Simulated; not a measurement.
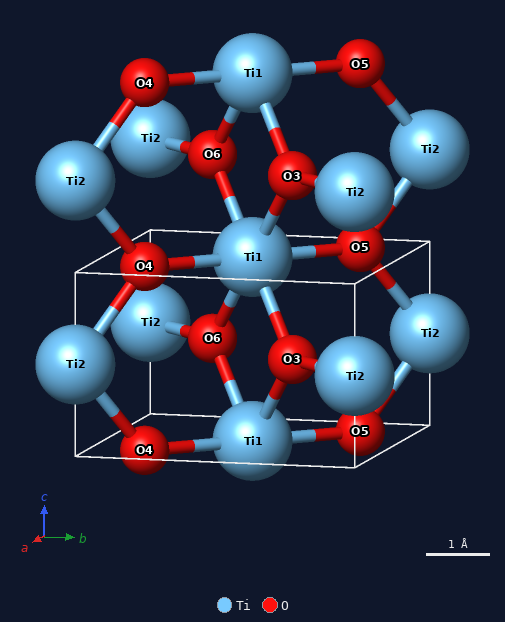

The structure as given in the input (ball-and-stick view of the cell of the calculation, repeated 1 × 1 × 2, seen slightly off an axis; atoms are numbered from 1 in the order of the input). Near neighbours in the crystal (not all of them lie inside the picture): Ti has 6 O at 1.95 to 1.98 Å; O has 3 Ti at 1.95 to 1.98 Å.

**Single-point calculation, with input and output: TiO₂**

- system: TiO₂ (P4₂/mnm, 6 atoms in the cell)
- method: DFT PBE, scalar-relativistic, plane waves, PAW, no spin polarisation

The structure derives from a Materials Project entry. Figures and captions count atoms from 1; the log counts them from 0 in places.

## The input
```yaml
crystal:
  lattice:
    - [4.59983732, 0.0, 0.0]
    - [0.0, 4.59983732, 0.0]
    - [0.0, 0.0, 2.95921356]
  atoms:
    - { symbol: Ti, position: [0.5, 0.5, 0.0] }
    - { symbol: Ti, position: [0.0, 0.0, 0.5] }
    - { symbol: O, position: [0.69567868, 0.69567868, 0.5] }
    - { symbol: O, position: [0.80432132, 0.19567868, 0.0] }
    - { symbol: O, position: [0.19567868, 0.80432132, 0.0] }
    - { symbol: O, position: [0.30432132, 0.30432132, 0.5] }
basis:
  ecutwfc: 420
kpoints:
  mp_grid: { grid: [4, 4, 6] }
hamiltonian:
  xc: pbe
scf:
  occupations: { method: gaussian, width: 0.1 }
output:
  forces: true
  stress: true
  eigenvalues: true
```

Machine: 8 threads of AMD EPYC (Zen 3), 189 GiB of memory available, shared host.

Command:
```bash
dft run input.yaml --threads 8 --pin off --max-ram 20480MiB --backend cpu --events-out ev --progress --plain --runs-dir out
```

## Output
```
Engine: dft, x86_64-unknown-linux-gnu
Pseudopotentials: kind: paw
Pseudopotential: Ti, paw, valence charge 12, recommended cutoff 420 eV (normal), Ti.paw
Pseudopotential: O, paw, valence charge 6, recommended cutoff 420 eV (normal), O.paw
Functional definition: PBE
  parameter kappa = 0.804
  parameter beta = 0.06672455060314922
  exchange = pbe_x(kappa = kappa, mu = beta*pi^2/3)
  correlation = pbe_c(beta = beta)
Crystal: 6 atoms, lattice volume = 62.613 Å³
Basis set: ecut = 420 eV, 1217 PW (Γ), exchange–correlation on 64×64×40 points (8 copies of the dense FFT grid, shifted against one another)
Bands: 30, of which v1, the nominal top of the filled ones, is band 24 counted from 1 (23 counted from 0)
Symmetry: 16 space group operations
Space group: P42/mnm (ITA 136), of the structure as read, at distance tolerance 4.0e-5 Å
k-points: 24 of 96
Non-local potential: Ti, projectors of the file, l = 0: 3, l = 1: 2, l = 2: 3, l = 3: 1
Non-local potential: O, projectors of the file, l = 0: 2, l = 1: 2, l = 2: 1
PAW form: soft (Blöchl's): semilocal exchange-correlation on the pseudo side does not see the compensation charge
PAW one-centre angular grid: Ti, 590 points (default); XC on 64 Gauss nodes
PAW one-centre angular grid: O, 110 points (default); XC on 64 Gauss nodes
Initial density: superposition of atomic densities (neutral atoms: chi_scale 0, normalization atom), corrected by the library's trained network
Initial wavefunctions: pseudopotential atomic-orbital guess
Functional: x = pbe(κ = 0.804, μ = 0.2195149727645171), c = pbe(β = 0.06672455060314922)
SCF iter   1: F=—  HF=-7277.285868 eV  |F-HF|=—  |Δ(HF+E_count)|=         —  Δρ=2.11e-3  dr2=1.67e-3  ethr=1.77e-3  ⟨swp⟩=4.7  Hψ=2852  notcnv=0
preconditioner: auto → Resta (q_TF=auto, 2.610 Å⁻¹)  ε∞=9.0  [insulator: Δε(μ)=1.845 eV  Ē_g=9.400 eV  σ=0.100 eV  W_gap=1.00  n_scr=18 (ndim 8)  ℏωp=26.5 eV  f_vac=0.019  D(μ)=0.00/eV (n_scr^D=0)  ε∞_Penn≈9.0]
SCF iter   2: F=—  HF=-7277.286607 eV  |F-HF|=—  |Δ(HF+E_count)|=   7.40e-4  Δρ=1.27e-3  dr2=5.25e-4  ethr=3.47e-6  ⟨swp⟩=2.7  Hψ=1402  notcnv=0
SCF iter   3: F=—  HF=-7277.286862 eV  |F-HF|=—  |Δ(HF+E_count)|=   2.54e-4  Δρ=6.34e-4  dr2=1.50e-4  ethr=1.09e-6  ⟨swp⟩=2.2  Hψ=1053  notcnv=0
SCF iter   4: F=—  HF=-7277.287010 eV  |F-HF|=—  |Δ(HF+E_count)|=   1.49e-4  Δρ=1.20e-4  dr2=8.74e-6  ethr=3.13e-7  ⟨swp⟩=2.2  Hψ=1043  notcnv=0
SCF iter   5: F=—  HF=-7277.287024 eV  |F-HF|=—  |Δ(HF+E_count)|=   1.33e-5  Δρ=3.05e-5  dr2=5.41e-7  ethr=1.82e-8  ⟨swp⟩=2.0  Hψ=1007  notcnv=0
SCF iter   6: F=-7277.287024 eV  HF=-7277.287024 eV  |F-HF|=6.67e-8  |Δ(HF+E_count)|=   1.48e-7  Δρ=1.08e-5  dr2=7.46e-8  ethr=2.08e-10  ⟨swp⟩=7.2  Hψ=2920  notcnv=0
SCF 1 converged in 6 iterations: F = -7277.287024 eV  dr2 = 7.46e-8
  greatest PAW one-centre occupation: 0.999 electrons in one spin orbital (limit 2), on the Ti atom at site 1 (counted from 0), in its partial waves of l = 0
```

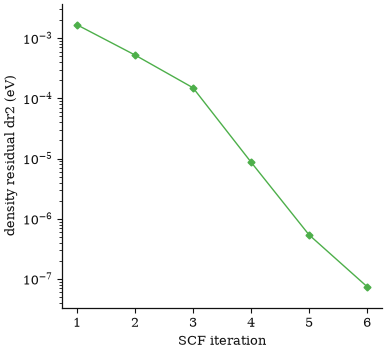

Convergence of the self-consistent field: density residual dr2 against the SCF iteration. The residual falls at every step.

```
SCF converged after 6 iterations
Free energy (F): -7277.287024 eV
Harris-Foulkes:  -7277.287024 eV  (|F-HF|=6.67e-8)
Internal energy: -7277.287024 eV  (E = F + TS)
E sigma→0 (E₀):  -7277.287024 eV
Fermi energy:    10.032282 eV
--- Per-component energies (eV) ---
  E_band       = -392.967143
  E_kinetic    = 1246.812906
  E_local      = -3088.963976  (includes V_loc(G=0)·N_el)
  E_nonlocal   = 196.402448
  E_hartree    = 1176.205402
  E_xc         = -492.775909
  E_vxc        = -624.101832  (∫ρ·V_xc dr)
  E_paw        = -2721.882797  (= ΣΔE_a)
  E_vpaw       = -475.532023  (= ΣTr[D̂ρ^β])
  E_aug_tail   = 0.010118  (compensation charges beyond the density's cutoff)
  E_ewald      = -3593.095216
  E_smearing   = -0.000000  (= −TS)
  E_closure    = -0.000000  (closes the sum)
  Σ components = -7277.287024   (vs F -7277.287024, Δ=0.00e0)
--- Forces (eV/Å), atoms counted from 1 ---
  atom   1  Ti    -0.00000000    -0.00000000    -0.00000000
  atom   2  Ti     0.00000000    -0.00000000     0.00000000
  atom   3  O     -0.00297572    -0.00297572     0.00000000
  atom   4  O      0.00297572    -0.00297572     0.00000000
  atom   5  O     -0.00297572     0.00297572     0.00000000
  atom   6  O      0.00297572     0.00297572    -0.00000000
  max |Σ_I F_I| component: 4.34e-18 eV/Å
--- Stress (GPa, compression-positive) ---
        4.516055       0.000000       0.000000
        0.000000       4.516055       0.000000
        0.000000       0.000000       3.729792
  P = ⅓ Tr σ = 4.2540 GPa (42.540 kbar)
--- Band table (eV; the first three rows and the last of 24) ---
  k-point 0: bands = ["-47.7792", "-47.7623", "-24.0960", "-24.0960", "-23.9321", "-23.9321", "-23.8920", "-23.8577", "-9.0992", "-7.9323", "-7.2023", "-7.2023", "3.3450", "3.7614", "4.1950", "5.2923", "5.2923", "6.5509", "6.5509", "7.1207", "8.3957", "8.6476", "8.6476", "9.1001", "10.9645", "11.2521", "11.4966", "11.5947", "11.5947", "13.4788"]
  k-point 1: bands = ["-47.7680", "-47.7534", "-24.0665", "-24.0665", "-24.0042", "-23.9759", "-23.9272", "-23.9272", "-8.8211", "-7.7810", "-7.3307", "-7.3307", "3.7329", "4.0497", "4.5116", "5.0586", "5.0586", "6.3792", "7.0249", "7.0249", "7.4092", "8.1272", "8.1272", "8.9373", "11.3548", "11.4744", "11.5294", "11.9225", "11.9225", "13.4421"]
  k-point 2: bands = ["-47.7447", "-47.7363", "-24.2210", "-24.2062", "-24.0013", "-24.0013", "-23.9229", "-23.9229", "-8.1849", "-7.5857", "-7.5857", "-7.5451", "4.5286", "4.5880", "5.0855", "5.0855", "5.3389", "5.4139", "6.0211", "7.0615", "7.0615", "7.5331", "7.5331", "8.1164", "11.4520", "11.8156", "12.2381", "12.4990", "12.4990", "12.8424"]
  k-point 23: bands = ["-47.7303", "-47.7303", "-24.3215", "-24.3215", "-23.9567", "-23.9567", "-23.9362", "-23.9362", "-7.8039", "-7.8039", "-7.5276", "-7.5276", "4.3905", "4.3905", "4.5411", "4.5411", "5.5754", "5.5754", "6.3664", "6.3664", "7.8138", "7.8138", "8.4281", "8.4281", "11.6975", "11.6975", "12.3006", "12.3006", "12.3133", "12.3133"]
```

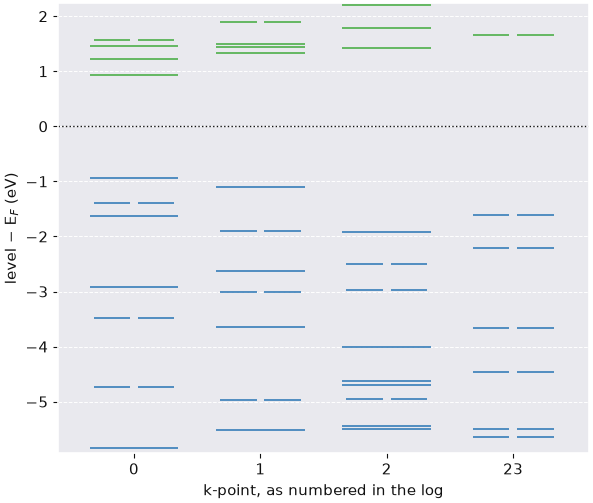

Kohn–Sham levels near the Fermi level (dotted) at the few k-points that the log prints; levels within 0.02 eV of each other stand side by side. Among these points the highest filled and lowest empty levels are 1.86 eV apart, which is the gap on the mesh.

## Key numbers

```csv
quantity,value
outcome,converged
space group (tolerance 0.01 Å),P4₂/mnm (136)
electrons treated,48
free energy,−7277.2870 eV
Fermi energy,10.032 eV
gap on the k-point mesh,1.86 eV
pressure,4.25 GPa
largest force (length of the vector),0.004 eV/Å
wall time,3.7 s (CPU time 6.8 s)
peak memory,0.43 GiB
```
